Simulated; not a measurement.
# Where Li_Al puts its levels in the gap of Al2O3 (R-3c), part 2 of 2

Wanted: the transition levels of a substitutional impurity in Al2O3 (R-3c), from a cell of 80 host atoms with 1 Al taken out and 1 Li put in.

Place-levels on PBEsol runs: charge-transition levels and formation energies with image-charge correction and potential alignment at the atomic sites; PAW set soft_1.

So far: Starting point; Charge states.

### 3. Placing the levels, PBEsol

A charged cell interacts with its images and the background, and its potential has another zero than the host's. place-levels removes the first by a point-charge model, screened by the static dielectric constant since the ions have relaxed around the charge, and the second by comparing potentials at atoms far from the defect.

The host is a run of the defect-free crystal in the same cutoffs, grids and k-points, so that basis and sampling errors cancel in part in the differences. The host is run in a cell of 10 atoms on a matching mesh. Its band edges are searched through the zone by a band path, so the gap is smaller than, or equal to, that on the mesh. Chemical potentials are energies per atom of Al (fcc) and Li (bcc), run with the same functional and cutoff.

levels.point.yaml

```yaml
host:
  run: host.point.run
states: [qm2.point.run, qm1_M1.point.run, q0.point.run, q0_M2.point.run, qp1_M1.point.run, qp1_M3.point.run]
geometry_from:
  qm2.point.run: qm2.relax.run
  qm1_M1.point.run: qm1_M1.relax.run
  q0.point.run: q0.relax_smeared.run
  q0_M2.point.run: q0_M2.relax.run
  qp1_M1.point.run: qp1_M1.relax.run
  qp1_M3.point.run: qp1_M3.relax.run
  host.point.run: host.relax.run
chemical_potentials:
  Al:
    energy: -524.554572
    dataset: <sha256 of the dataset>
  Li:
    energy: -202.997011
    dataset: <sha256 of the dataset>
epsilon: [3.29, 3.29, 3.26]
static_epsilon: [9.66, 9.66, 11.75]
vertical:
  - { from: qm2.point.run, to: qm2.point_neutral.run }
  - { from: qm1_M1.point.run, to: qm1_M1.point_neutral.run }
  - { from: qp1_M1.point.run, to: qp1_M1.point_neutral.run }
  - { from: qp1_M3.point.run, to: qp1_M3.point_neutral.run }
```

Launch:

```bash
> dft place-levels levels.point.yaml -- --threads 4 --pin off --max-ram 7536MiB
```

Output:

```text
[... repeated set-up lines and file paths are left out, and long positions are rounded to six places ...]
(+1/0) 0.000 eV above the valence edge (-0.106 eV without the band-filling correction), 6.038 eV under the conduction edge
(0/-1) 0.382 eV above the valence edge, 5.656 eV under the conduction edge
(-1/-2) 0.935 eV above the valence edge, 5.103 eV under the conduction edge
formation energy of charge +1: +7.262 eV with the Fermi level at the valence edge
formation energy of charge 0: +7.262 eV with the Fermi level at the valence edge
formation energy of charge -1: +7.644 eV with the Fermi level at the valence edge
formation energy of charge -2: +8.579 eV with the Fermi level at the valence edge
vertical -2 to 0: no energy, since no alignment is typed
  the change from vertical[0].from (qm2.point.run) to vertical[0].to (qm2.point_neutral.run): by its potential at epsilon [3.29, 3.29, 3.26] it stands at 0.453 0.452 0.453, with an rms radius of about 4.2 Å (2.4 2.4 2.4 Å across the planes of the cell's [...]
vertical -1 to 0: no energy, since no alignment is typed
  the change from vertical[1].from (qm1_M1.point.run) to vertical[1].to (qm1_M1.point_neutral.run): by its potential at epsilon [3.29, 3.29, 3.26] it stands at 0.461 0.462 0.462, with an rms radius of about 4.5 Å (2.6 2.6 2.6 Å across the planes of the cell's [...]
vertical +1 to 0: no energy, since no alignment is typed
  the change from vertical[2].from (qp1_M1.point.run) to vertical[2].to (qp1_M1.point_neutral.run): by its potential at epsilon [3.29, 3.29, 3.26] it stands at 0.412 0.434 0.372, with an rms radius of about 4.1 Å (2.3 2.5 2.4 Å across the planes of the cell's [...]
vertical +1 to 0: no energy, since no alignment is typed
  the change from vertical[3].from (qp1_M3.point.run) to vertical[3].to (qp1_M3.point_neutral.run): by its potential at epsilon [3.29, 3.29, 3.26] it stands at 0.386 0.440 0.417, with an rms radius of about 3.9 Å (2.3 2.3 2.2 Å across the planes of the cell's [...]
  edges by pbesol, gap 6.038 eV; the host is sampled to repeats of 19.09 Å
  the defect's cells are sampled to repeats of 19.09 Å, like sampling
  charge +1: -43509.7433 eV with its correction of -0.055 eV, at epsilon [9.66, 9.66, 11.75], aligned at sites: -0.2833 eV, mean over 29 atomic sites at or beyond 4.77 Å from the defect at [0.4260, 0.4260, 0.4260], with +0.000000 for the charge's moments and [...]
  states[5] (qp1_M3.point.run): levels filled in part (TS 0.007 eV): its energy is of no whole electron's
  charge 0: +0.000 eV for its dipole among its images, +0.000 omitted
  states[3] (q0_M2.point.run): levels filled in part (TS 0.004 eV): its energy is of no whole electron's
  charge -1: -43494.4562 eV with its correction of +0.417 eV, at epsilon [9.66, 9.66, 11.75], aligned at sites: -0.1883 eV, mean over 29 atomic sites at or beyond 4.77 Å from the defect at [0.4260, 0.4260, 0.4260], with +0.000000 for the charge's moments and [...]
  states[1] (qm1_M1.point.run): levels filled in part (TS 0.003 eV): its energy is of no whole electron's
  charge -2: -43486.0161 eV with its correction of +1.227 eV, at epsilon [9.66, 9.66, 11.75], aligned at sites: -0.1559 eV, mean over 29 atomic sites at or beyond 4.77 Å from the defect at [0.4260, 0.4260, 0.4260], with +0.000000 for the charge's moments and [...]
  charge +1: states[4] (qp1_M1.point.run) stands 0.045 eV higher, with a moment of 1.00 μB against 3.00
  states[4] (qp1_M1.point.run): levels filled in part (TS 0.008 eV): its energy is of no whole electron's
  charge 0: states[2] (q0.point.run) stands 0.065 eV higher, with a moment of 0.00 μB against 2.00
  states[2] (q0.point.run): levels filled in part (TS 0.010 eV): its energy is of no whole electron's
  of states[5] (qp1_M3.point.run): it parts from the run at its places by a charge that spreads by about 2.3 Å along one vector (1.4 Å or more is wide), by its potential at epsilon [3.29, 3.29, 3.26], taken for that of held ions (one typed too small widens [...]
  of states[3] (q0_M2.point.run): its displacements don't fall off away from the defect: farther atoms stand 0.01 Å off the host's places. [...]
  of states[1] (qm1_M1.point.run): it parts from the run at its places by a charge that spreads by about 2.6 Å along one vector (1.4 Å or more is wide), by its potential at epsilon [3.29, 3.29, 3.26], taken for that of held ions (one typed too small widens [...]
  of states[0] (qm2.point.run): it parts from the run at its places by a charge that spreads by about 2.4 Å along one vector (1.4 Å or more is wide), by its potential at epsilon [3.29, 3.29, 3.26], taken for that of held ions (one typed too small widens it), [...]
  of states[4] (qp1_M1.point.run): it parts from the run at its places by a charge that spreads by about 2.5 Å along one vector (1.4 Å or more is wide), by its potential at epsilon [3.29, 3.29, 3.26], taken for that of held ions (one typed too small widens [...]
  of vertical[0].from (qm2.point.run): it parts from the run at its places by a charge that spreads by about 2.4 Å along one vector (1.4 Å or more is wide), by its potential at epsilon [3.29, 3.29, 3.26], taken for that of held ions (one typed too small [...]
  vertical[0].to (qm2.point_neutral.run): levels filled in part (TS 0.015 eV): its energy is of no whole electron's
  vertical[1].from (qm1_M1.point.run): levels filled in part (TS 0.003 eV): its energy is of no whole electron's
  of vertical[1].from (qm1_M1.point.run): it parts from the run at its places by a charge that spreads by about 2.6 Å along one vector (1.4 Å or more is wide), by its potential at epsilon [3.29, 3.29, 3.26], taken for that of held ions (one typed too small [...]
  vertical[1].to (qm1_M1.point_neutral.run): levels filled in part (TS 0.012 eV): its energy is of no whole electron's
  vertical[2].from (qp1_M1.point.run): levels filled in part (TS 0.008 eV): its energy is of no whole electron's
  of vertical[2].from (qp1_M1.point.run): its displacements don't fall off away from the defect: farther atoms stand 0.013 Å off the host's places. [...]
  vertical[2].to (qp1_M1.point_neutral.run): levels filled in part (TS 0.009 eV): its energy is of no whole electron's
  of vertical[2].to (qp1_M1.point_neutral.run): its displacements don't fall off away from the defect: farther atoms stand 0.013 Å off the host's places. [...]
  vertical[3].from (qp1_M3.point.run): levels filled in part (TS 0.007 eV): its energy is of no whole electron's
  of vertical[3].from (qp1_M3.point.run): its displacements don't fall off away from the defect: farther atoms stand 0.013 Å off the host's places. [...]
  vertical[3].to (qp1_M3.point_neutral.run): levels filled in part (TS 0.009 eV): its energy is of no whole electron's
  of vertical[3].to (qp1_M3.point_neutral.run): its displacements don't fall off away from the defect: farther atoms stand 0.013 Å off the host's places. [...]
```

Wall time 0.68 s (4 threads of Arm Neoverse V1, shared host).

Levels between the charges placed, in eV above the valence top:

```
        gap (eV)  (+1/0)  (0/−1)  (−1/−2)
PBEsol      6.04    0.00    0.38     0.93
```

Corrections by state:

```
charge  moment (μB)  image terms and alignment (eV)  band filling (eV)                                ε used  over the lowest of its charge, as the program ranks them, band filling apart (eV)
    +1          3.0                          -0.055             -0.106  principal values (9.66, 9.66, 11.75)                                                                              0.000
     0          2.0                           0.000                  -                                     -                                                                              0.000
    −1          1.0                           0.417                  -  principal values (9.66, 9.66, 11.75)                                                                              0.000
    −2          0.0                           1.227                  -  principal values (9.66, 9.66, 11.75)                                                                              0.000
    +1          1.0                          -0.063                  -  principal values (9.66, 9.66, 11.75)                                                                              0.045
     0          0.0                           0.000                  -                                     -                                                                              0.065
```

The charged structures listed were also run neutral, and place-levels reads from each pair, by the potential or the spins, how wide the charge is by which they differ; that can be the carrier of either run.

```
charge  rms radius (Å)  spread where it is widest against the cell (Å)  wide from (Å)  reading
    +1             3.9                                            2.30           1.36     wide
    −1             4.5                                            2.61           1.36     wide
    −2             4.2                                            2.43           1.36     wide
```

The neutral runs of these pairs need not share the spin of the lowest neutral state, and very wide values only mean spread over the cell.

From the program's caveats on the states, each cut to its opening words:

- charge +1 (3 μB): it parts from the run at its places by a charge that spreads by about 2.3 Å along one vector (1.4 Å or more is wide), by its potential at epsilon [3.29, 3.29, [...]
- charge +1 (3 μB): a band-filling correction moves a carrier to the host's band edge, which changes its energy by -0.106 eV
- charge +1 (3 μB), +1 (1 μB): its displacements don't fall off away from the defect: farther atoms stand 0.013 Å off the host's places
- charge 0 (2 μB): its displacements don't fall off away from the defect: farther atoms stand 0.01 Å off the host's places
- charge −1 (1 μB): it parts from the run at its places by a charge that spreads by about 2.6 Å along one vector (1.4 Å or more is wide), by its potential at epsilon [3.29, 3.29, [...]
- charge −2: it parts from the run at its places by a charge that spreads by about 2.4 Å along one vector (1.4 Å or more is wide), by its potential at epsilon [3.29, 3.29, [...]
- charge +1 (1 μB): it parts from the run at its places by a charge that spreads by about 2.5 Å along one vector (1.4 Å or more is wide), by its potential at epsilon [3.29, 3.29, [...]
- charge +1 (1 μB): its moments are held at its close (magnetization.spin_locking), by a field of 0.008 eV a Bohr magneton, and its energy and levels are of the state that this [...]

The host's formation energy from the elements is -3.093 eV per atom; it sets how far the chemical potentials can move.

Limit set by the element alone; other compounds of these elements are not counted. Chemical potentials from the elements' reference states: Al 0.00 eV, O -5.15 eV, Li 0.00 eV. Formation energy by charge state (Al-rich; gap 6.04 eV):

```
charge  at valence top (eV)  at conduction bottom (eV)  correction included (eV)
    +1                 7.26                      13.30                     -0.16
     0                 7.26                       7.26                      0.00
    −1                 7.64                       1.61                      0.42
    −2                 8.58                      -3.50                      1.23
```

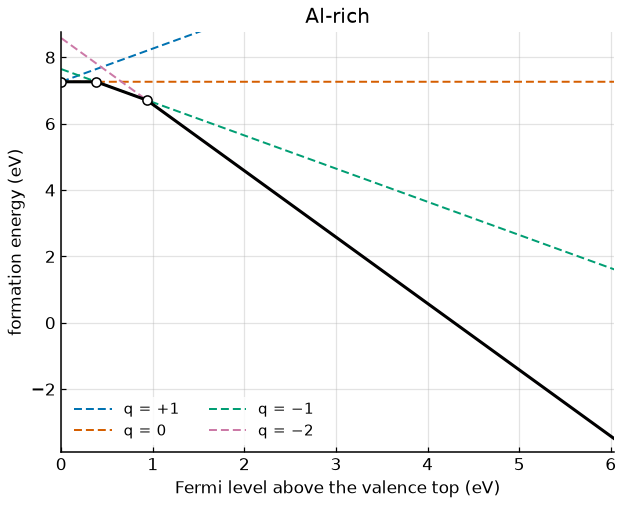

Formation energy against Fermi level; the thick line follows the lowest charge state and circles mark the transition levels.

Limit set by the element alone; other compounds of these elements are not counted. Chemical potentials from the elements' reference states: O 0.00 eV, Al -7.73 eV, Li 0.00 eV. Formation energies (O-rich), with the Fermi level at the valence top and at the conduction bottom (gap 6.04 eV):

```
charge  at valence top (eV)  at conduction bottom (eV)  correction included (eV)
    +1                -0.47                       5.57                     -0.16
     0                -0.47                      -0.47                      0.00
    −1                -0.09                      -6.13                      0.42
    −2                 0.85                     -11.23                      1.23
```

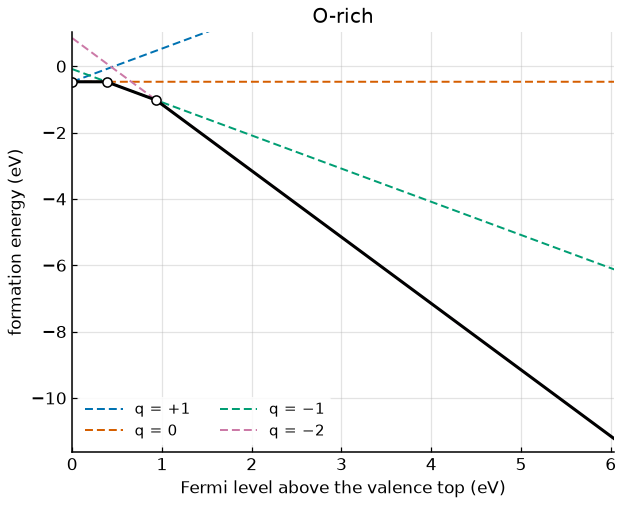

Formation energy against Fermi level; the thick line follows the lowest charge state and circles mark the transition levels.

Charge transition levels, in eV, zero at the valence-band top of the host:

```
       conduction bottom  valence top
Li_Al               6.04         0.00
```

```
         level  energy (eV)
Li_Al   (+1/0)         0.00
Li_Al   (0/−1)         0.38
Li_Al  (−1/−2)         0.93
```

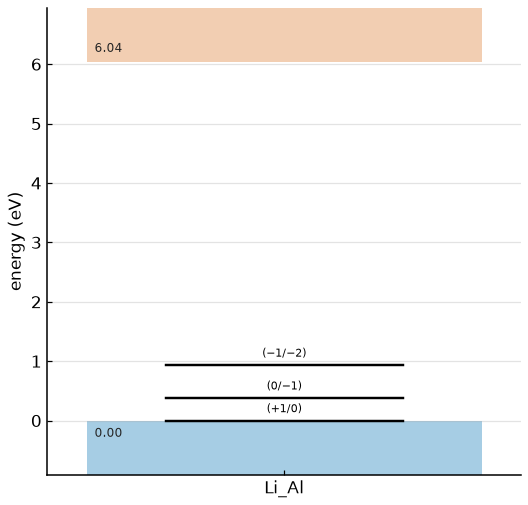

Charge transition levels. Shaded: valence and conduction bands.

### 4. Summary of results

```
gap of the host                                                          : 6.04 eV (PBEsol)
level (plus 1/0)                                                         : 0.00 eV above the valence top (-0.11 eV above the valence top without the band-filling term)
level (0/minus 1)                                                        : 0.38 eV above the valence top
level (minus 1/minus 2)                                                  : 0.93 eV above the valence top
lowest of the charges placed, just above the valence top (0.02 eV)       : 0
lowest of the charges placed, just below the conduction bottom (0.02 eV) : −2
lowest formation energy at mid-gap of the charges run, Al-rich           : 2.54 eV
lowest formation energy at mid-gap of the charges run, O-rich            : -5.19 eV
```

In words: Of the charges placed (−2, −1, 0 and +1), the lowest changes at 0.38 eV (0/−1) and 0.93 eV (−1/−2) above the valence top, in a gap of 6.04 eV. (0/−1) lies nearer to a band edge than the share of the finite-size correction in it (0.42 eV), and that correction holds for a localised charge alone. Charges below −2 were not placed, so these runs say nothing of levels that involve them. States placed: +1 at 3 μB and 1 μB; 0 at 2 μB and 0 μB; −1 at 1 μB; −2 at 0 μB. Other spin states or structures, where not listed, weren't placed. The program finds carriers beyond a band edge of the host and adds a band-filling term at charge +1 (-0.11 eV); steps to such a charge show no bound level, and a defect level inside a band would be read the same way. Li is taken at its element; compounds, which aren't counted here, bound the chemical potentials and would shift these formation energies. The lowest formation energy (O-rich) is negative across the gap, so the defect would form by itself: these chemical potentials lie beyond what competing compounds allow, or the host is unstable against it. What this leaves open: PBEsol makes the gap too small and tends to spread out bound carriers; where a gas molecule sets a chemical potential or the host's formation energy, its binding is uncorrected; force components of up to 0.17 eV/Å remain in a run at the final settings.

Comparison with the measured values:

| quantity | measured | PBEsol |
| --- | --- | --- |
| band gap (least gap of the host; the measured gap is an optical one, which needn't be the least gap) (eV) | 8.7 | 6.04 (-2.66 eV) |

Measured values from pmc:5906618 (2018).

Verdict: The band gap is off by -2.66 eV: a clear miss. Local and semilocal functionals usually give gaps below the measured ones. An optical gap can lie under the band gap by the exciton's binding. Zero-point and thermal motion shift the measured gap.

[Logs are printed without paths, hosts, clocks, repeated set-up lines and the standing remarks that a program may print on its own settings, such as how far it seeks lower states.]

[Hosts, paths, dates, database ids (printed as entryN), source tags and the programs' standing remarks are cut or masked in the printed files.]

[Where a table of states has a column of steps, it counts the stored structures, which are thinned; the runs took as many ionic steps or more.]

[A defect's name tells the site on which it was built; relaxed atoms can leave that site.]

[For some hosts the program warned that the k-mesh of the response run may be too coarse for force constants and the static dielectric constant; such warnings are not shown here.]
